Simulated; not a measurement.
**InGaN2: a line through an energy map**

Aim: follow the energy of InGaN2 (P3m1, No. 156; 4 atoms in the cell) along one coordinate, lattice constant a (and b), with the other held at lattice constant c = 5.061 Å.

Method: DFT PBEsol, scalar-relativistic, plane waves, PAW.

16 further runs of the same task are left out: 16 set aside as unsound or not needed.

## 1. The system as given

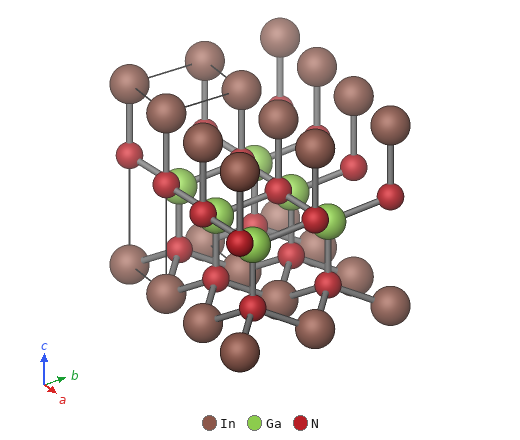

Start, viewed slightly off an axis; indium brown, gallium green, nitrogen red. 3×2×1 cells are drawn. Atoms on the faces are drawn again on the opposite ones.

As a file:

```
In Ga N
1.0
     3.35381    0.00000    0.00000
    -1.67691    2.90449    0.00000
     0.00000    0.00000    5.50056
In Ga N
1 1 2
Direct
  0.00000 0.00000 0.99710
  0.66667 0.33333 0.49590
  0.66667 0.33333 0.14605
  0.00000 0.00000 0.60255
```

It goes back to an entry of the Materials Project, which need not be the stable form.

It is the result of an earlier relaxation at this level (volume 13.40 Å³/atom; gap on the mesh: 0.31 eV).

## 2. Plan of the line

The energy is mapped over the lattice constants a and c of the conventional cell.

First coordinate, lattice constant a (and b): 7 values from 3.253 to 3.454 Å. Second coordinate, lattice constant c: 7 values from 5.061 to 5.941 Å.

Nothing else is relaxed (fractional coordinates fixed). Energies count from the relaxed crystal. Points are written as (first, second).

## 3. Point (3.253 Å, 5.061 Å)

input.yaml reads:

```yaml
crystal:
  lattice:
    - [3.2532, 0.0, 0.0]
    - [-1.6266, 2.8173538436, 0.0]
    - [0.0, 0.0, 5.0605]
  atoms:
    - { symbol: In, position: [0.0, 0.0, 0.9971012173] }
    - { symbol: Ga, position: [0.6666666667, 0.3333333333, 0.4959017442] }
    - { symbol: "N", position: [0.6666666667, 0.3333333333, 0.1460468452] }
    - { symbol: "N", position: [0.0, 0.0, 0.6025491933] }
basis:
  ecutwfc: 520.0
kpoints:
  mp_grid: { grid: [12, 12, 6] }
hamiltonian:
  xc: pbesol
  pseudopotentials: { kind: paw, paw: { folder: soft_1 } }
scf:
  occupations: { method: gaussian, width: 0.03 }
output:
  forces: true
  stress: true
  eigenvalues: true
  write_density: true
  write_potential: true
  elf: true
  volumetric_format: npy
```

Command:

```sh
$ dft run input.yaml --threads 1 --pin off --max-ram 2048MiB --backend cpu --events-out ev --progress --plain --runs-dir out
```

Log (excerpt; [...] marks lines left out):

```text
Warning: <dir> the record states the generating functional pbe (its physics header spells it `PBE`), which answers neither for hamiltonian.xc's functional nor for the pbesol family's — results may be inconsistent (PPs are generated against a specific XC)
[...]
Warning: RAYON_NUM_THREADS=1 ignored (pool sized by the plan → 1); use --threads N
[...]
Pseudopotentials: kind: paw
Pseudopotential: In, paw, valence charge 13, recommended cutoff 420 eV (normal), <dir>
Pseudopotential: Ga, paw, valence charge 13, recommended cutoff 420 eV (normal), <dir>
Pseudopotential: N, paw, valence charge 5, recommended cutoff 420 eV (normal), <dir>
Functional definition: PBEsol
[...]
Crystal: 4 atoms, lattice volume = 46.382 Å³
Basis set: ecut = 520 eV, 1243 PW (Γ), exchange–correlation on 50×50×80 points (8 copies of the dense FFT grid, shifted against one another)
Bands: 22, of which v1, the nominal top of the filled ones, is band 18 counted from 1 (17 counted from 0)
Symmetry: 6 space group operations
Space group: P3m1 (ITA 156), of the structure as read, at distance tolerance 3.6e-5 Å
k-points: 100 of 864 (time reversal used)
[...]
SCF iter   1: F=—  HF=-10027.203339 eV  |F-HF|=—  |Δ(HF+E_count)|=         —  Δρ=1.04e-1  dr2=5.39e0  ethr=3.10e-3  ⟨swp⟩=5.5  Hψ=9994  notcnv=0
[...]
SCF iter  10: F=-10025.718113 eV  HF=-10025.718113 eV  |F-HF|=6.14e-9  |Δ(HF+E_count)|=   1.47e-7  Δρ=6.39e-6  dr2=1.87e-8  ethr=2.78e-10  ⟨swp⟩=9.3  Hψ=15975  notcnv=0
[...]
SCF converged after 10 iterations
Free energy (F): -10025.718113 eV
[...]
E sigma→0 (E₀):  -10025.718113 eV
Fermi energy:    12.527911 eV
[...]
--- Forces (eV/Å), atoms counted from 1 ---
  atom   1  In     0.00000000     0.00000000     0.84285874
  atom   2  Ga     0.00000000    -0.00000000     1.80310741
  atom   3  N      0.00000000    -0.00000000    -1.36908555
  atom   4  N      0.00000000    -0.00000000    -1.27685541
[...]
--- Stress (GPa, compression-positive) ---
       23.276740       0.000000      -0.000000
        0.000000      23.276740       0.000000
       -0.000000       0.000000      52.356097
  P = ⅓ Tr σ = 32.9699 GPa (329.699 kbar)
--- Band table (eV; the first three rows and the last of 100) ---
  k-point 0: bands = ["-4.6075", "-3.8473", "-1.8555", "-1.8099", "-1.8099", "-1.6523", "-1.6523", "-1.4703", "-1.4703", "-0.9871", "-0.9871", "0.6378", "4.5465", "10.3730", "10.3730", "11.8177", "12.0171", "12.0171", "13.0381", "15.7101", "20.5071", "21.3953"]
[...]
```

Wall time 22 s (1 thread of Intel Xeon Platinum 8175M at 2.50GHz (Skylake/Cascade Lake), shared host); peak memory 0.48 GiB.

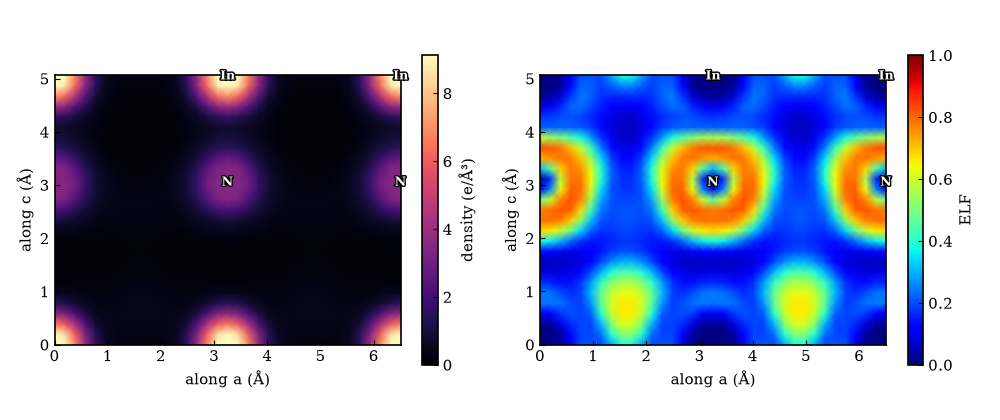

Density (left) and ELF (right) in a lattice plane of the grid's cell (edges 3.25 and 5.06 Å, at 0.000 of the third edge), which holds In and N. Only atoms in the plane are labelled; the density scale stops at 9.12 e/Å³. Both are smooth fields of the valence electrons: close to the nuclei they are not physical.

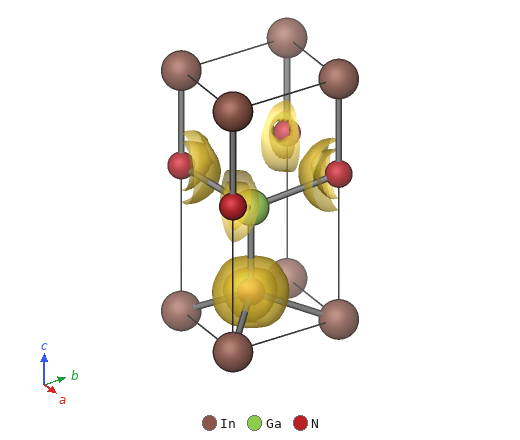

Surface of ELF = 0.77, drawn in one cell.

Maxima of ELF outside the ion cores: 0.84 on the N–Ga line, 0.7 Å from N; 0.83 in the shell around N, 0.6 Å from N.

Energy on the map's scale: 194 meV/atom.

## 4. The run at (3.287 Å, 5.061 Å)

Changes to input.yaml since step 3:

```diff
@@ -2,4 +2,4 @@
   lattice:
-    - [3.2532, 0.0, 0.0]
-    - [-1.6266, 2.8173538436, 0.0]
+    - [3.2867, 0.0, 0.0]
+    - [-1.64335, 2.8463656946, 0.0]
     - [0.0, 0.0, 5.0605]
@@ -23,5 +23 @@
   eigenvalues: true
-  write_density: true
-  write_potential: true
-  elf: true
-  volumetric_format: npy
```

Command:

```sh
$ dft run input.yaml --threads 1 --pin off --max-ram 2048MiB --backend cpu --events-out ev --progress --plain --runs-dir out
```

Log (excerpt; [...] marks lines left out):

```text
[...]
SCF converged after 10 iterations
Free energy (F): -10025.838318 eV
[...]
E sigma→0 (E₀):  -10025.838318 eV
Fermi energy:    12.114609 eV
[...]
--- Forces (eV/Å), atoms counted from 1 ---
  atom   1  In     0.00000000     0.00000000     1.13434333
  atom   2  Ga     0.00000000     0.00000000     1.90069470
  atom   3  N     -0.00000000     0.00000000    -1.64032921
  atom   4  N     -0.00000000     0.00000000    -1.39467406
[...]
--- Stress (GPa, compression-positive) ---
       16.966517      -0.000000       0.000000
        0.000000      16.966517       0.000000
        0.000000      -0.000000      49.282779
  P = ⅓ Tr σ = 27.7386 GPa (277.386 kbar)
--- Band table (eV; the first three rows and the last of 100) ---
  k-point 0: bands = ["-4.7898", "-4.0834", "-2.1611", "-2.1382", "-2.1382", "-1.9792", "-1.9792", "-1.7898", "-1.7898", "-1.3222", "-1.3222", "0.3384", "4.3489", "10.0071", "10.0071", "11.4598", "11.6381", "11.6381", "12.5905", "15.1879", "20.1309", "20.8578"]
[...]
```

Run time: 17 s. Hardware: 1 thread of Intel Xeon Platinum 8175M at 2.50GHz (Skylake/Cascade Lake), shared host; peak memory 0.5 GiB.

On the map this point reads 164 meV/atom.

## 5. Grid point (3.354 Å, 5.061 Å)

Changes to input.yaml since step 4:

```diff
@@ -2,4 +2,4 @@
   lattice:
-    - [3.2867, 0.0, 0.0]
-    - [-1.64335, 2.8463656946, 0.0]
+    - [3.3538133503, 0.0, 0.0]
+    - [-1.6769066752, 2.9044875609, 0.0]
     - [0.0, 0.0, 5.0605]
```

Command:

```sh
$ dft run input.yaml --threads 1 --pin off --max-ram 2048MiB --backend cpu --events-out ev --progress --plain --runs-dir out
```

Log (excerpt; [...] marks lines left out):

```text
Warning: <dir> the record states the generating functional pbe (its physics header spells it `PBE`), which answers neither for hamiltonian.xc's functional nor for the pbesol family's — results may be inconsistent (PPs are generated against a specific XC)
[...]
Warning: RAYON_NUM_THREADS=1 ignored (pool sized by the plan → 1); use --threads N
[...]
[... 5 set-up lines as earlier in the session ...]
[...]
Crystal: 4 atoms, lattice volume = 49.295 Å³
Basis set: ecut = 520 eV, 1327 PW (Γ), exchange–correlation on 50×50×80 points (8 copies of the dense FFT grid, shifted against one another)
Bands: 22, of which v1, the nominal top of the filled ones, is band 18 counted from 1 (17 counted from 0)
[... 1 set-up line as earlier in the session ...]
Space group: P3m1 (ITA 156), of the structure as read, at distance tolerance 3.7e-5 Å
k-points: 100 of 864 (time reversal used)
[...]
SCF iter   1: F=—  HF=-10027.302387 eV  |F-HF|=—  |Δ(HF+E_count)|=         —  Δρ=9.58e-2  dr2=4.89e0  ethr=3.10e-3  ⟨swp⟩=5.5  Hψ=9931  notcnv=0
[...]
SCF iter  10: F=-10025.977172 eV  HF=-10025.977172 eV  |F-HF|=2.96e-9  |Δ(HF+E_count)|=   1.66e-7  Δρ=4.33e-6  dr2=7.85e-9  ethr=2.78e-10  ⟨swp⟩=5.1  Hψ=10121  notcnv=0
[...]
SCF converged after 10 iterations
Free energy (F): -10025.977172 eV
[...]
E sigma→0 (E₀):  -10025.977172 eV
Fermi energy:    11.318823 eV
[...]
--- Forces (eV/Å), atoms counted from 1 ---
  atom   1  In     0.00000000    -0.00000000     1.62634457
  atom   2  Ga     0.00000000    -0.00000000     2.05313277
  atom   3  N     -0.00000000     0.00000000    -2.09227979
  atom   4  N     -0.00000000     0.00000000    -1.58717596
[...]
--- Stress (GPa, compression-positive) ---
        6.254164       0.000000       0.000000
        0.000000       6.254164      -0.000000
        0.000000      -0.000000      43.719920
  P = ⅓ Tr σ = 18.7427 GPa (187.427 kbar)
--- Band table (eV; the first three rows and the last of 100) ---
[... band rows left out ...]
[...]
```

Run time: 19 s. Hardware: 1 thread of Intel Xeon Platinum 8175M at 2.50GHz (Skylake/Cascade Lake), shared host; peak memory 0.5 GiB.

That is 129 meV/atom from the zero.

## 6. Changing settings: ecutwfc 500 eV

Changes to input.yaml since step 5:

```diff
@@ -11,3 +11,3 @@
 basis:
-  ecutwfc: 520.0
+  ecutwfc: "500 eV"
 kpoints:
@@ -21,3 +21,3 @@
   forces: true
+  eigenvalues: true
   stress: true
-  eigenvalues: true
```

Command:

```sh
$ dft run input.yaml --threads 1 --pin off --max-ram 2048MiB --backend cpu --events-out ev --progress --plain --runs-dir out
```

Log (excerpt; [...] marks lines left out):

```text
Warning: <dir> the record states the generating functional pbe (its physics header spells it `PBE`), which answers neither for hamiltonian.xc's functional nor for the pbesol family's — results may be inconsistent (PPs are generated against a specific XC)
[...]
Warning: RAYON_NUM_THREADS=1 ignored (pool sized by the plan → 1); use --threads N
[...]
[... 5 set-up lines as earlier in the session ...]
[...]
Crystal: 4 atoms, lattice volume = 49.295 Å³
Basis set: ecut = 500 eV, 1231 PW (Γ), exchange–correlation on 50×50×80 points (8 copies of the dense FFT grid, shifted against one another)
Bands: 22, of which v1, the nominal top of the filled ones, is band 18 counted from 1 (17 counted from 0)
[... 2 set-up lines as earlier in the session ...]
k-points: 100 of 864 (time reversal used)
[...]
SCF iter   1: F=—  HF=-10027.302120 eV  |F-HF|=—  |Δ(HF+E_count)|=         —  Δρ=9.58e-2  dr2=4.89e0  ethr=3.10e-3  ⟨swp⟩=5.4  Hψ=9884  notcnv=0
[...]
SCF iter  10: F=-10025.976986 eV  HF=-10025.976986 eV  |F-HF|=2.79e-9  |Δ(HF+E_count)|=   1.64e-7  Δρ=4.34e-6  dr2=7.92e-9  ethr=2.78e-10  ⟨swp⟩=5.1  Hψ=10093  notcnv=0
[...]
SCF converged after 10 iterations
Free energy (F): -10025.976986 eV
[...]
E sigma→0 (E₀):  -10025.976986 eV
Fermi energy:    11.318863 eV
[...]
--- Forces (eV/Å), atoms counted from 1 ---
  atom   1  In     0.00000000    -0.00000000     1.62636764
  atom   2  Ga     0.00000000    -0.00000000     2.05329719
  atom   3  N     -0.00000000     0.00000000    -2.09236295
  atom   4  N     -0.00000000     0.00000000    -1.58728025
[...]
--- Stress (GPa, compression-positive) ---
        6.254957       0.000000       0.000000
        0.000000       6.254957      -0.000000
        0.000000      -0.000000      43.722154
  P = ⅓ Tr σ = 18.7440 GPa (187.440 kbar)
--- Band table (eV; the first three rows and the last of 100) ---
[... band rows left out ...]
[...]
```

Wall time 15 s (1 thread of Intel Xeon Platinum 8175M at 2.50GHz (Skylake/Cascade Lake), shared host); peak memory 0.5 GiB.

| run | ending | energy change | pressure (GPa) | gap (eV) | force (eV/Å) | cycles | time |
| --- | --- | --- | --- | --- | --- | --- | --- |
| step 5 | converged | 0 | 18.7 | 0.80 | 2.09 | 10 | 19 s |
| variant | converged | 0.0 meV/atom | 18.7 | 0.80 | 2.09 | 10 | 15 s |

Changing the cutoff leaves the energy as it was (0.0 meV/atom).

## 7. The run at (3.387 Å, 5.061 Å)

Changes to input.yaml since step 5:

```diff
@@ -2,4 +2,4 @@
   lattice:
-    - [3.3538133503, 0.0, 0.0]
-    - [-1.6769066752, 2.9044875609, 0.0]
+    - [3.3874, 0.0, 0.0]
+    - [-1.6937, 2.9335744528, 0.0]
     - [0.0, 0.0, 5.0605]
```

Command:

```sh
$ dft run input.yaml --threads 1 --pin off --max-ram 2048MiB --backend cpu --events-out ev --progress --plain --runs-dir out
```

Log (excerpt; [...] marks lines left out):

```text
Warning: <dir> the record states the generating functional pbe (its physics header spells it `PBE`), which answers neither for hamiltonian.xc's functional nor for the pbesol family's — results may be inconsistent (PPs are generated against a specific XC)
[...]
Warning: RAYON_NUM_THREADS=1 ignored (pool sized by the plan → 1); use --threads N
[...]
[... 5 set-up lines as earlier in the session ...]
[...]
Crystal: 4 atoms, lattice volume = 50.287 Å³
Basis set: ecut = 520 eV, 1375 PW (Γ), exchange–correlation on 54×54×80 points (8 copies of the dense FFT grid, shifted against one another)
Bands: 22, of which v1, the nominal top of the filled ones, is band 18 counted from 1 (17 counted from 0)
[... 2 set-up lines as earlier in the session ...]
k-points: 100 of 864 (time reversal used)
[...]
SCF iter   1: F=—  HF=-10027.279881 eV  |F-HF|=—  |Δ(HF+E_count)|=         —  Δρ=9.32e-2  dr2=4.74e0  ethr=3.10e-3  ⟨swp⟩=5.4  Hψ=9876  notcnv=0
[...]
SCF iter  10: F=-10026.001655 eV  HF=-10026.001655 eV  |F-HF|=3.87e-9  |Δ(HF+E_count)|=   1.76e-7  Δρ=4.44e-6  dr2=7.76e-9  ethr=2.78e-10  ⟨swp⟩=5.1  Hψ=10109  notcnv=0
[...]
SCF converged after 10 iterations
Free energy (F): -10026.001655 eV
[...]
E sigma→0 (E₀):  -10026.001655 eV
Fermi energy:    10.936481 eV
[...]
--- Forces (eV/Å), atoms counted from 1 ---
  atom   1  In     0.00000000    -0.00000000     1.83170497
  atom   2  Ga     0.00000000    -0.00000000     2.11087617
  atom   3  N      0.00000000    -0.00000000    -2.27791350
  atom   4  N      0.00000000    -0.00000000    -1.66465826
[...]
--- Stress (GPa, compression-positive) ---
        1.747263       0.000000       0.000000
        0.000000       1.747263      -0.000000
        0.000000      -0.000000      41.198623
  P = ⅓ Tr σ = 14.8977 GPa (148.977 kbar)
--- Band table (eV; the first three rows and the last of 100) ---
[... band rows left out ...]
[...]
```

Run time: 21 s. Hardware: 1 thread of Intel Xeon Platinum 8175M at 2.50GHz (Skylake/Cascade Lake), shared host; peak memory 0.5 GiB.

On the map this point reads 123 meV/atom.

## 8. Point (3.421 Å, 5.061 Å)

Changes to input.yaml since step 7:

```diff
@@ -2,4 +2,4 @@
   lattice:
-    - [3.3874, 0.0, 0.0]
-    - [-1.6937, 2.9335744528, 0.0]
+    - [3.4209, 0.0, 0.0]
+    - [-1.71045, 2.9625863038, 0.0]
     - [0.0, 0.0, 5.0605]
```

Command:

```sh
$ dft run input.yaml --threads 1 --pin off --max-ram 2048MiB --backend cpu --events-out ev --progress --plain --runs-dir out
```

Log (excerpt; [...] marks lines left out):

```text
[...]
SCF converged after 10 iterations
Free energy (F): -10025.999830 eV
[...]
E sigma→0 (E₀):  -10025.999830 eV
Fermi energy:    10.565558 eV
[...]
--- Forces (eV/Å), atoms counted from 1 ---
  atom   1  In     0.00000000    -0.00000000     2.01250559
  atom   2  Ga     0.00000000    -0.00000000     2.15794920
  atom   3  N     -0.00000000    -0.00000000    -2.43929219
  atom   4  N     -0.00000000    -0.00000000    -1.73115246
[...]
--- Stress (GPa, compression-positive) ---
       -2.246900       0.000000       0.000000
        0.000000      -2.246900      -0.000000
        0.000000      -0.000000      38.838801
  P = ⅓ Tr σ = 11.4483 GPa (114.483 kbar)
--- Band table (eV; the first three rows and the last of 100) ---
  k-point 0: bands = ["-5.5008", "-5.0107", "-3.3963", "-3.3963", "-3.3072", "-3.2729", "-3.2729", "-2.9542", "-2.9542", "-2.5949", "-2.5949", "-0.7893", "3.6167", "8.6644", "8.6644", "10.1073", "10.2495", "10.2495", "10.8806", "13.2619", "18.7292", "18.8713"]
[...]
```

Run time: 17 s. Hardware: 1 thread of Intel Xeon Platinum 8175M at 2.50GHz (Skylake/Cascade Lake), shared host; peak memory 0.51 GiB.

Energy on the map's scale: 123 meV/atom.

## 9. Grid point (3.454 Å, 5.061 Å)

Changes to input.yaml since step 8:

```diff
@@ -2,4 +2,4 @@
   lattice:
-    - [3.4209, 0.0, 0.0]
-    - [-1.71045, 2.9625863038, 0.0]
+    - [3.4544, 0.0, 0.0]
+    - [-1.7272, 2.9915981548, 0.0]
     - [0.0, 0.0, 5.0605]
```

Command:

```sh
$ dft run input.yaml --threads 1 --pin off --max-ram 2048MiB --backend cpu --events-out ev --progress --plain --runs-dir out
```

Log (excerpt; [...] marks lines left out):

```text
[...]
SCF converged after 10 iterations
Free energy (F): -10025.974282 eV
[...]
E sigma→0 (E₀):  -10025.974282 eV
Fermi energy:    10.204896 eV
[...]
--- Forces (eV/Å), atoms counted from 1 ---
  atom   1  In     0.00000000    -0.00000000     2.17140632
  atom   2  Ga     0.00000000    -0.00000000     2.19565438
  atom   3  N     -0.00000000    -0.00000000    -2.57903988
  atom   4  N     -0.00000000    -0.00000000    -1.78800640
[...]
--- Stress (GPa, compression-positive) ---
       -5.785371       0.000000       0.000000
        0.000000      -5.785371      -0.000000
        0.000000      -0.000000      36.620531
  P = ⅓ Tr σ = 8.3499 GPa (83.499 kbar)
--- Band table (eV; the first three rows and the last of 100) ---
  k-point 0: bands = ["-5.6758", "-5.2366", "-3.6951", "-3.6951", "-3.5824", "-3.5824", "-3.5733", "-3.2278", "-3.2278", "-2.8962", "-2.8962", "-1.0540", "3.4470", "8.3571", "8.3571", "9.7887", "9.9327", "9.9327", "10.4760", "12.8195", "18.4032", "18.4138"]
[...]
```

Run time: 20 s. Hardware: 1 thread of Intel Xeon Platinum 8175M at 2.50GHz (Skylake/Cascade Lake), shared host; peak memory 0.51 GiB.

That is 130 meV/atom from the zero.

## 10. What came out

| lattice constant a (and b) (Å) | step | energy (meV/atom) | slope (meV/atom per Å) | pressure (GPa) | band gap on the k-mesh (eV) | largest force on an atom (eV/Å) |
| --- | --- | --- | --- | --- | --- | --- |
| 3.253 | 3 | 194 | −1036 | 33.0 | 1.02 | 1.80 |
| 3.287 | 4 | 164 | −763 | 27.7 | 0.95 | 1.90 |
| 3.320 | – | 142 | −513 | 23.0 | 0.88 | 1.98 |
| 3.354 | 5 | 129 | −287 | 18.7 | 0.80 | 2.09 |
| 3.387 | 7 | 123 | −81 | 14.9 | 0.72 | 2.28 |
| 3.421 | 8 | 123 | 105 | 11.4 | 0.63 | 2.44 |
| 3.454 | 9 | 130 | 273 | 8.3 | 0.54 | 2.58 |

Energies count from the relaxed crystal. Rows without a step come from runs not printed here or follow by symmetry. Slopes come from the forces (and the stress, where the cell changes), not from differences of energies.

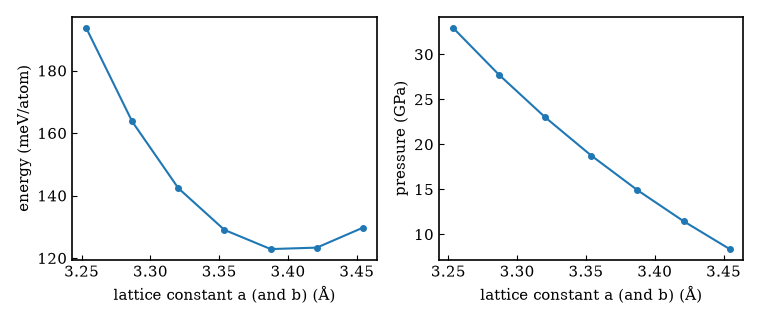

Energy and pressure along the line.

| run | outcome |
| --- | --- |
| step 6, run with ecutwfc 500 eV (against step 5) | 0.0 meV/atom |

What this shows: The lowest point of the line is at 3.387 Å, 123 meV/atom from the zero. Energies and slopes round the minimum, fitted together, put the minimum at 3.4016 Å, with a curvature of about 5600 meV/atom per Å². The highest point computed, at 3.253 Å, lies 71 meV/atom above the lowest. This is one cut through a surface in two coordinates; the map's lowest point lies off it. The gap on the mesh closes on part of the grid.

The gaps are Kohn-Sham values of a semilocal functional, not quasiparticle or optical gaps. Such gaps usually fall short of the measured ones.
